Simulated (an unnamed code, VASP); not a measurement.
**Co2CuS4 (Carrollite) in two plane-wave programs**

Wanted: the spread between two codes on one cell, functional and k mesh.

Calculated with the unnamed code; plane waves, with VASP 6.6.1 beside it; single point at PBE, DFT+U.

### 1. The starting structure

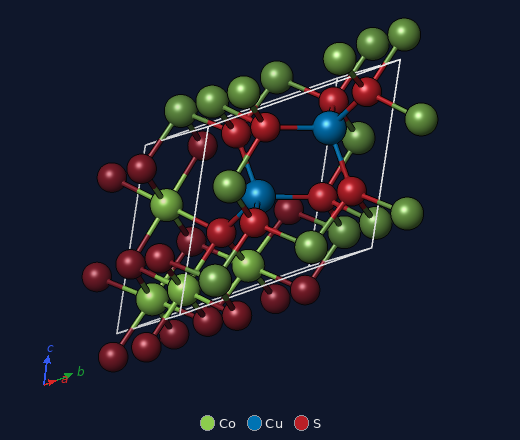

Start, viewed slightly off an axis; cobalt green, copper blue, sulfur red. Some periodic images of atoms are drawn too.

### 2. VASP: single point, PBE, DFT+U

With cell and atoms fixed, the geometry can't cause a difference; cores, projectors, grids and the points listed under the comparison can.

Lines of VASP's logs that name or quote its potential files are left out.

INCAR reads:

```
SYSTEM = Co2CuS4
PREC = Normal
ENCUT = 360
EDIFF = 1E-06
NELM = 150
ISMEAR = -1
SIGMA = 0.1
LREAL = .FALSE.
ALGO = Normal
GGA = PE
NBANDS = 75
ISPIN = 2
MAGMOM = 3 3 3 3 -1 -1 0 0 0 0 0 0 0 0
LDAU = .TRUE.
LDAUTYPE = 2
LDAUL = 2 2 -1
LDAUU = 3.5 6 0
LDAUJ = 0 0 0
LDAUPRINT = 1
LASPH = .TRUE.
LMAXMIX = 4
LORBIT = 11
LWAVE = .FALSE.
LCHARG = .FALSE.
KPAR = 4
AMIX = 0.2
BMIX = 1E-04
AMIX_MAG = 0.8
BMIX_MAG = 1E-04
```

POSCAR reads:

```
Co2CuS4
1.0
    0.0000000000      4.7320000000      4.7320000000
    4.7320000000      0.0000000000      4.7320000000
    4.7320000000      4.7320000000      0.0000000000
Co Cu S
4 2 8
Direct
    0.1250000000      0.1250000000      0.1250000000
    0.6250000000      0.1250000000      0.1250000000
    0.1250000000      0.1250000000      0.6250000000
    0.1250000000      0.6250000000      0.1250000000
    0.7500000000      0.7500000000      0.7500000000
    0.5000000000      0.5000000000      0.5000000000
    0.8820000000      0.8820000000      0.8820000000
    0.8960000000      0.3680000000      0.3680000000
    0.8820000000      0.8820000000      0.3540000000
    0.3680000000      0.8960000000      0.3680000000
    0.3540000000      0.8820000000      0.8820000000
    0.3680000000      0.3680000000      0.3680000000
    0.8820000000      0.3540000000      0.8820000000
    0.3680000000      0.3680000000      0.8960000000
```

KPOINTS reads:

```
Automatic mesh
0
Gamma
4 4 4
0 0 0
```

Potentials, in the order of the species: Co, Cu and S (PBE family, release 64).

Started as:

```
$ mpirun -np 4 vasp_std
```

Numbers of over 12 decimals in the logs are rounded to 6 here.

The program printed:

```text
[banner, memory and clock lines left out]
running    4 mpi-ranks, on    1 nodes
 distrk:  each k-point on    1 cores,    4 groups
 distr:  one band on    1 cores,    1 groups

 POSCAR found type information on POSCAR CoCuS
 POSCAR found :  3 types and      14 ions
 LDA part: xc-table for (Slater+PW92), standard interpolation
 POSCAR, INCAR and KPOINTS ok, starting setup
 FFT: planning ... GRIDC
 FFT: planning ... GRID_SOFT
 FFT: planning ... GRID
 WAVECAR not read
 entering main loop
       N       E                     dE             d eps       ncg     rms          rms(c)
DAV:   1     0.902660124973E+03    0.90266E+03   -0.34849E+04  2400   0.125E+03
DAV:   2     0.873723615963E+02   -0.81529E+03   -0.76715E+03  2416   0.341E+02
DAV:   3    -0.537685302553E+02   -0.14114E+03   -0.12671E+03  2624   0.151E+02
DAV:   4    -0.661291894752E+02   -0.12361E+02   -0.12115E+02  3104   0.479E+01
DAV:   5    -0.668727521777E+02   -0.74356E+00   -0.74197E+00  3584   0.125E+01    0.484E+01
DAV:   6    -0.651583913053E+02    0.17144E+01   -0.80665E+01  3392   0.118E+02    0.581E+01
DAV:   7    -0.550872660132E+02    0.10071E+02   -0.28434E+01  3556   0.118E+02    0.212E+01
DAV:   8    -0.560180576522E+02   -0.93079E+00   -0.53939E+00  3704   0.332E+01    0.168E+01
DAV:   9    -0.569812485511E+02   -0.96319E+00   -0.26022E+00  3884   0.244E+01    0.889E+00
DAV:  10    -0.578107430751E+02   -0.82949E+00   -0.19071E+00  4077   0.244E+01    0.582E+00
DAV:  11    -0.582861540151E+02   -0.47541E+00   -0.46548E-01  3898   0.846E+00    0.467E+00
DAV:  12    -0.586922996020E+02   -0.40615E+00   -0.25020E-01  3954   0.368E+00    0.369E+00
DAV:  13    -0.592155243316E+02   -0.52322E+00   -0.37010E-01  4368   0.926E+00    0.130E+00
DAV:  14    -0.593207472186E+02   -0.10522E+00   -0.29548E-01  3737   0.360E+00    0.112E+00
[...]
DAV:  20    -0.593691436103E+02   -0.10258E-03   -0.14268E-04  4450   0.131E-01    0.701E-02
DAV:  21    -0.593691783554E+02   -0.34745E-04   -0.82209E-05  4104   0.899E-02    0.475E-02
DAV:  22    -0.593691979637E+02   -0.19608E-04   -0.23530E-05  3893   0.641E-02    0.199E-02
DAV:  23    -0.593692045552E+02   -0.65915E-05   -0.16455E-05  3116   0.306E-02    0.121E-02
DAV:  24    -0.593692063980E+02   -0.18428E-05   -0.25425E-06  1934   0.143E-02    0.971E-03
DAV:  25    -0.593692096366E+02   -0.32387E-05   -0.18153E-06  1742   0.240E-02    0.474E-03
DAV:  26    -0.593692108220E+02   -0.11854E-05   -0.44560E-06  2614   0.146E-02    0.305E-03
DAV:  27    -0.593692113080E+02   -0.48596E-06   -0.22909E-06  1808   0.771E-03
   1 F= -.59369211E+02 E0= -.59277597E+02  d E =-.183228E+00  mag=     0.0004
```

Parts of OUTCAR (step 2):

```text
ion  position               nearest neighbor table
   1  0.125  0.125  0.125-   8 2.30   9 2.30  10 2.30  11 2.30  13 2.30  14 2.30
   2  0.625  0.125  0.125-   9 2.30  10 2.30  13 2.30  14 2.30   7 2.30  12 2.30
   3  0.125  0.125  0.625-   8 2.30  10 2.30  11 2.30  13 2.30  12 2.30   7 2.30
   4  0.125  0.625  0.125-   8 2.30   9 2.30  11 2.30  14 2.30  12 2.30   7 2.30
   5  0.750  0.750  0.750-   7 2.16   9 2.16  11 2.16  13 2.16
   6  0.500  0.500  0.500-  12 2.16  10 2.16   8 2.16  14 2.16
   7  0.882  0.882  0.882-   5 2.16   3 2.30   4 2.30   2 2.30
   8  0.896  0.368  0.368-   6 2.16   4 2.30   3 2.30   1 2.30
   9  0.882  0.882  0.354-   5 2.16   4 2.30   2 2.30   1 2.30
  10  0.368  0.896  0.368-   6 2.16   3 2.30   2 2.30   1 2.30
  11  0.354  0.882  0.882-   5 2.16   4 2.30   3 2.30   1 2.30
  12  0.368  0.368  0.368-   6 2.16   3 2.30   4 2.30   2 2.30
  13  0.882  0.354  0.882-   5 2.16   3 2.30   2 2.30   1 2.30
  14  0.368  0.368  0.896-   6 2.16   4 2.30   2 2.30   1 2.30

  LATTYP: Found a face centered cubic cell.
 ALAT       =     9.4640000000

 Subroutine GETGRP returns: Found 48 space group operations
 (whereof 24 operations were pure point group operations)

The static configuration has the point symmetry T_d .
 The point group associated with its full space group is O_h .

 Found      8 irreducible k-points:

   k-points           NKPTS =      8   k-points in BZ     NKDIM =      8   number of bands    NBANDS=     75

   dimension x,y,z NGX =    32 NGY =   32 NGZ =   32
   dimension x,y,z NGXF=    64 NGYF=   64 NGZF=   64

   ENCUT  =  360.0 eV  26.46 Ry    5.14 a.u.  10.35 10.35 10.35*2*pi/ulx,y,z

   NELECT =     106.0000    total number of electrons

 k-points in reciprocal lattice and weights: Automatic mesh
   0.00000000  0.00000000  0.00000000       0.016
   0.25000000  0.00000000  0.00000000       0.125
   0.50000000  0.00000000  0.00000000       0.062
   0.25000000  0.25000000  0.00000000       0.094
   0.50000000  0.25000000  0.00000000       0.375
  -0.25000000  0.25000000  0.00000000       0.188
   0.50000000  0.50000000  0.00000000       0.047
  -0.25000000  0.50000000  0.25000000       0.094

atom =   1  type =  1  l = 2

 onsite density matrix

spin component  1

  0.9228 -0.0002 -0.0140 -0.0002 -0.0000
 -0.0002  0.9228  0.0070 -0.0002 -0.0121
 -0.0140  0.0070  0.4732  0.0070  0.0000
 -0.0002 -0.0002  0.0070  0.9228  0.0121
 -0.0000 -0.0121  0.0000  0.0121  0.4732

spin component  2

  0.9228 -0.0002 -0.0139 -0.0002 -0.0000
 -0.0002  0.9228  0.0070 -0.0002 -0.0121
 -0.0139  0.0070  0.4730  0.0070  0.0000
 -0.0002 -0.0002  0.0070  0.9228  0.0121
 -0.0000 -0.0121  0.0000  0.0121  0.4730

 occupancies and eigenvectors

  o =  0.4724  v =  0.0000  0.0000  0.0000  0.0000  0.0000 -0.0067  0.0295 -0.2180 -0.0227  0.9752      0.0000  0.0000  0.0000  0.0000  0.0000  0.0000  0.0000  0.0000  0.0000  0.0000
  o =  0.4724  v =  0.0000  0.0000  0.0000  0.0000  0.0000 -0.0301  0.0092 -0.9752  0.0209 -0.2180      0.0000  0.0000  0.0000  0.0000  0.0000  0.0000  0.0000  0.0000  0.0000  0.0000
  o =  0.4726  v = -0.0298  0.0222 -0.9622  0.0077  0.2697  0.0000  0.0000  0.0000  0.0000  0.0000      0.0000  0.0000  0.0000  0.0000  0.0000  0.0000  0.0000  0.0000  0.0000  0.0000
  o =  0.4726  v =  0.0084  0.0217  0.2697 -0.0300  0.9622  0.0000  0.0000  0.0000  0.0000  0.0000      0.0000  0.0000  0.0000  0.0000  0.0000  0.0000  0.0000  0.0000  0.0000  0.0000
  o =  0.9223  v =  0.0000  0.0000  0.0000  0.0000  0.0000  0.5774  0.5774  0.0000  0.5774  0.0000      0.0000  0.0000  0.0000  0.0000  0.0000  0.0000  0.0000  0.0000  0.0000  0.0000
  o =  0.9224  v =  0.5774  0.5774  0.0000  0.5774 -0.0000  0.0000  0.0000  0.0000  0.0000  0.0000      0.0000  0.0000  0.0000  0.0000  0.0000  0.0000  0.0000  0.0000  0.0000  0.0000
  o =  0.9237  v =  0.0000  0.0000  0.0000  0.0000  0.0000 -0.6019 -0.1761  0.0279  0.7780  0.0255      0.0000  0.0000  0.0000  0.0000  0.0000  0.0000  0.0000  0.0000  0.0000  0.0000
  o =  0.9237  v =  0.0000  0.0000  0.0000  0.0000  0.0000  0.5509 -0.7967 -0.0255  0.2458  0.0279      0.0000  0.0000  0.0000  0.0000  0.0000  0.0000  0.0000  0.0000  0.0000  0.0000
  o =  0.9237  v =  0.7850 -0.5851 -0.0365 -0.1999  0.0103  0.0000  0.0000  0.0000  0.0000  0.0000      0.0000  0.0000  0.0000  0.0000  0.0000  0.0000  0.0000  0.0000  0.0000  0.0000
  o =  0.9237  v = -0.2224 -0.5687  0.0103  0.7910  0.0365  0.0000  0.0000  0.0000  0.0000  0.0000      0.0000  0.0000  0.0000  0.0000  0.0000  0.0000  0.0000  0.0000  0.0000  0.0000

atom =   2  type =  1  l = 2

 onsite density matrix

spin component  1

  0.9228  0.0002  0.0140 -0.0002  0.0000
  0.0002  0.9228  0.0070  0.0002 -0.0121
  0.0140  0.0070  0.4732 -0.0070 -0.0000
 -0.0002  0.0002 -0.0070  0.9228 -0.0121
  0.0000 -0.0121 -0.0000 -0.0121  0.4732

spin component  2

  0.9228  0.0002  0.0139 -0.0002  0.0000
  0.0002  0.9228  0.0070  0.0002 -0.0121
  0.0139  0.0070  0.4730 -0.0070 -0.0000
 -0.0002  0.0002 -0.0070  0.9228 -0.0121
[...]
o =  0.9460  v =  0.0000  0.0000  0.0000  0.0000  0.0000  0.0000 -0.0000  0.9146 -0.0000  0.4043      0.0000  0.0000  0.0000  0.0000  0.0000  0.0000  0.0000  0.0000  0.0000  0.0000

 average (electrostatic) potential at core
       1 -81.4520       2 -81.4520       3 -81.4520       4 -81.4520       5 -63.4109
       6 -63.4109       7 -85.2289       8 -85.2289       9 -85.2289      10 -85.2289
      11 -85.2289      12 -85.2289      13 -85.2289      14 -85.2289

 E-fermi :   6.3748

 spin component 1
 k-point     1 :       0.0000    0.0000    0.0000
  band No.  band energies     occupation
    ...
     47       4.8598      1.00000
     48       4.8598      1.00000
     49       5.0267      1.00000
     50       5.0267      1.00000
     51       5.0267      1.00000
     52       6.9513      0.00313
     53       6.9513      0.00313
     54       6.9513      0.00313
     55       8.7245      0.00000
     56       8.7245      0.00000
    ...

 k-point     2 :       0.2500    0.0000    0.0000
  band No.  band energies     occupation
    ...
     48       4.9882      1.00000
     49       5.0965      1.00000
     50       5.2187      0.99999
     51       5.2187      0.99999
     52       6.1908      0.86295
     53       6.7767      0.01765
     54       6.7767      0.01765
     55       8.2906      0.00000
     56       8.2906      0.00000
     57       8.2979      0.00000
    ...

 k-point     3 :       0.5000    0.0000    0.0000
  band No.  band energies     occupation
    ...
     50       5.5791      0.99965
     51       5.8163      0.99626
     52       5.8163      0.99626
     53       6.2419      0.79068
     54       6.2419      0.79066
     55       7.8539      0.00000
     56       8.0168      0.00000
     57       8.0168      0.00000
     58       8.1385      0.00000
     59       8.2449      0.00000
    ...

 k-point     4 :       0.2500    0.2500    0.0000
  band No.  band energies     occupation
    ...
     48       5.0799      1.00000
     49       5.2607      0.99999
     50       5.2607      0.99999
     51       5.4003      0.99994
     52       5.9663      0.98345
     53       6.7155      0.03210
     54       6.7155      0.03209
     55       7.9987      0.00000
     56       7.9987      0.00000
     57       8.0056      0.00000
    ...

 k-point     5 :       0.5000    0.2500    0.0000
  band No.  band energies     occupation
    ...
     50       5.4986      0.99984
     51       5.6751      0.99909
     52       5.7141      0.99865
     53       6.2481      0.78035
     54       6.3559      0.54707
     55       7.5962      0.00000
     56       7.6635      0.00000
     57       7.8266      0.00000
     58       8.2178      0.00000
     59       8.2659      0.00000
    ...

 k-point     6 :      -0.2500    0.2500    0.0000
  band No.  band energies     occupation
    ...
     49       5.3863      0.99995
     50       5.3872      0.99995
     51       5.5895      0.99961
     52       5.6349      0.99939
     53       6.2886      0.70321
     54       6.5285      0.17697
     55       7.9298      0.00000
     56       8.0186      0.00000
     57       8.0299      0.00000
     58       8.0537      0.00000
    ...

  Total       -1.1856763     -1.1856763     -1.1856763      0.0000000      0.0000000      0.0000000
  in kB       -8.9642202     -8.9642202     -8.9642202      0.0000000      0.0000000      0.0000000
  external PRESSURE =      -8.9642202 kB  Pullay stress =       0.0000000 kB

  energy-cutoff  :      360.00
  volume of cell :      211.92
      direct lattice vectors                 reciprocal lattice vectors
     0.000000000  4.732000000  4.732000000    -0.105663567  0.105663567  0.105663567
     4.732000000  0.000000000  4.732000000     0.105663567 -0.105663567  0.105663567
     4.732000000  4.732000000  0.000000000     0.105663567  0.105663567 -0.105663567

 POSITION                                       TOTAL-FORCE (eV/Angst)
 -----------------------------------------------------------------------------------
      1.18300      1.18300      1.18300         0.000000      0.000000      0.000000
      1.18300      3.54900      3.54900         0.000000      0.000000      0.000000
      3.54900      3.54900      1.18300         0.000000      0.000000      0.000000
      3.54900      1.18300      3.54900         0.000000      0.000000      0.000000
      7.09800      7.09800      7.09800         0.000000      0.000000      0.000000
      4.73200      4.73200      4.73200         0.000000      0.000000      0.000000
      8.34725      8.34725      8.34725         0.940065      0.940065      0.940065
      3.48275      5.98125      5.98125        -0.940065      0.940065      0.940065
      5.84875      5.84875      8.34725        -0.940065     -0.940065      0.940065
      5.98125      3.48275      5.98125         0.940065     -0.940065      0.940065
      8.34725      5.84875      5.84875         0.940065     -0.940065     -0.940065
      3.48275      3.48275      3.48275        -0.940065     -0.940065     -0.940065
      5.84875      8.34725      5.84875        -0.940065      0.940065     -0.940065
      5.98125      5.98125      3.48275         0.940065      0.940065     -0.940065
 -----------------------------------------------------------------------------------
    total drift:                                0.000000      0.000000      0.000000

  FREE ENERGIE OF THE ION-ELECTRON SYSTEM (eV)
  ---------------------------------------------------
  free  energy   TOTEN  =       -59.3692113080 eV

  energy  without entropy=      -59.1859836198  energy(sigma->0) =      -59.27759746

 total charge
# of ion       s       p       d       tot
------------------------------------------
    1        0.409   0.527   7.398   8.334
    2        0.409   0.527   7.398   8.334
    3        0.409   0.527   7.398   8.334
    4        0.409   0.527   7.398   8.334
    5        0.443   0.514   9.376  10.333
    6        0.443   0.514   9.376  10.333
    7        1.341   2.337   0.000   3.677
    8        1.341   2.337   0.000   3.677
    9        1.341   2.337   0.000   3.677
   10        1.341   2.337   0.000   3.677
   11        1.341   2.337   0.000   3.677
   12        1.341   2.337   0.000   3.677
   13        1.341   2.337   0.000   3.677
   14        1.341   2.337   0.000   3.677
--------------------------------------------------
tot         13.249  21.829  48.345  83.423

 magnetization (x)
# of ion       s       p       d       tot
------------------------------------------
    1        0.000   0.000   0.000   0.000
    2        0.000   0.000   0.000   0.000
    3        0.000   0.000   0.000   0.000
    4        0.000   0.000   0.000   0.000
    5       -0.000  -0.000  -0.000  -0.000
    6       -0.000  -0.000  -0.000  -0.000
    7       -0.000  -0.000   0.000  -0.000
    8       -0.000  -0.000   0.000  -0.000
    9       -0.000  -0.000   0.000  -0.000
   10       -0.000  -0.000   0.000  -0.000
   11       -0.000  -0.000   0.000  -0.000
   12       -0.000  -0.000   0.000  -0.000
   13       -0.000  -0.000   0.000  -0.000
   14       -0.000  -0.000   0.000  -0.000
--------------------------------------------------
tot         -0.000  -0.001   0.001   0.000

[... 6 further parts left out ...]
```

The run ends at a pressure of -0.90 GPa, with forces up to 1.6 eV/Å.

(Continued in part 2 of 2.)

[Lines on the potential files, build, host, timing and source positions are cut from VASP's logs without a mark.]

[Logs are printed without paths, hosts, clocks, repeated set-up lines and the standing remarks that a program may print on its own settings, such as how far it seeks lower states.]

[Hosts, paths, dates, database ids (printed as entryN), source tags and the programs' standing remarks are cut or masked in the printed files.]
